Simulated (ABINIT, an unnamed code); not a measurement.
Two runs on Selenium (P3_121, 3 atoms a cell).

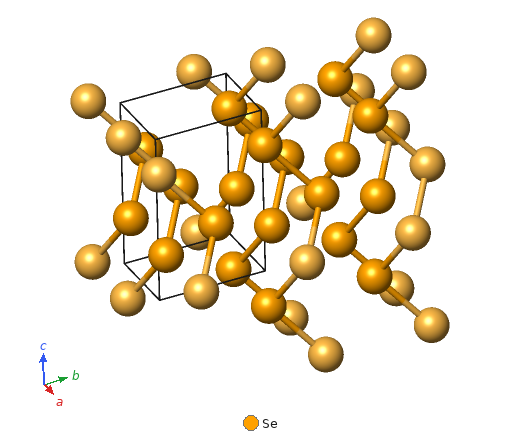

The structure (selenium orange). 2×2×1 cells are drawn. Some periodic images of atoms are drawn too.

It takes space group P3_121 (No. 152, trigonal). The conventional cell has a = 4.366 Å, b = 4.366 Å, c = 4.954 Å, α = 90.00°, β = 90.00°, γ = 120.00°. Se has 2 Se at 2.37 Å nearest.

```
Se
1.0
     4.36620    0.00000    0.00000
    -2.18310    3.78124    0.00000
     0.00000    0.00000    4.95360
Se
3
Direct
  0.22540 0.00000 0.33333
  0.00000 0.22540 0.66667
  0.77460 0.77460 0.00000
```

The cell and positions come from the Crystallography Open Database and are kept as given unless a step says otherwise.

The first (ABINIT, G0W0 on PBE, norm-conserving files, 3×3×4 mesh, 135 bands, screening to 141.5 eV, Godby-Needs plasmon pole) moved the gap on the mesh from 1.26 eV to 1.93 eV.

**Question.** What gap does the second give (ABINIT, G0W0 on PBE, norm-conserving files, 3×3×4 mesh, 135 bands, screening to 141.5 eV, Engel-Farid plasmon pole)?

1.97 eV, that is +0.04 eV from the first. These two treatments agree here; that need not hold for other pole counts or grids.

In the G0W0 run levels were corrected at 2 k points alone, so a gap called «on the mesh» is the least over those, and an edge elsewhere would be missed.

A denser mesh or path gives a starting gap of 1.03 eV: the GW mesh misses a band edge, so its gaps are not the fundamental one.

Wall times in the study that this comes from, which may hold more runs than are used here (ABINIT, PBE, Se, 3 atoms, k-mesh 3×3×4, cutoff 48 Ha), all on 8 MPI ranks of Arm Neoverse V2, shared host:

| run | bands | screening cutoff | frequencies | runs | wall time |
| --- | --- | --- | --- | --- | --- |
| SCF | – | – | – | 1 | 25 s |
| states at fixed density | 308 | – | – | 1 | 3.4 min |
| screening | 135 | 5.2 Ha | plasmon pole | 1 | 91 s |
| G0W0 self-energy | 135 | 5.2 Ha | plasmon pole | 2 | 7 to 11 s each |

Each time is that of one step. Some steps read the files of earlier runs, which need not all be listed here.

[Paths, hosts, dates, memory and timing lines, banners, echoed tables and standing remarks are left out of the program output.]

[Logs are printed without paths, hosts, clocks, repeated set-up lines and the standing remarks that a program may print on its own settings, such as how far it seeks lower states.]

[Runs of the session that timed out or met a known fault of the program may be left out.]

[Hosts, paths, dates, database ids (printed as entryN), source tags and the programs' standing remarks are cut or masked in the printed files.]

[G0W0 gaps are taken among the corrected bands and points alone; a level outside them can change the order at an edge.]

[Where the unnamed code stands beside ABINIT at settings called matched, ABINIT's density can come from a denser mesh and the files from another edition; pairs whose starting gaps differed by over 0.03 eV were left out, so agreement reads better than it is.]
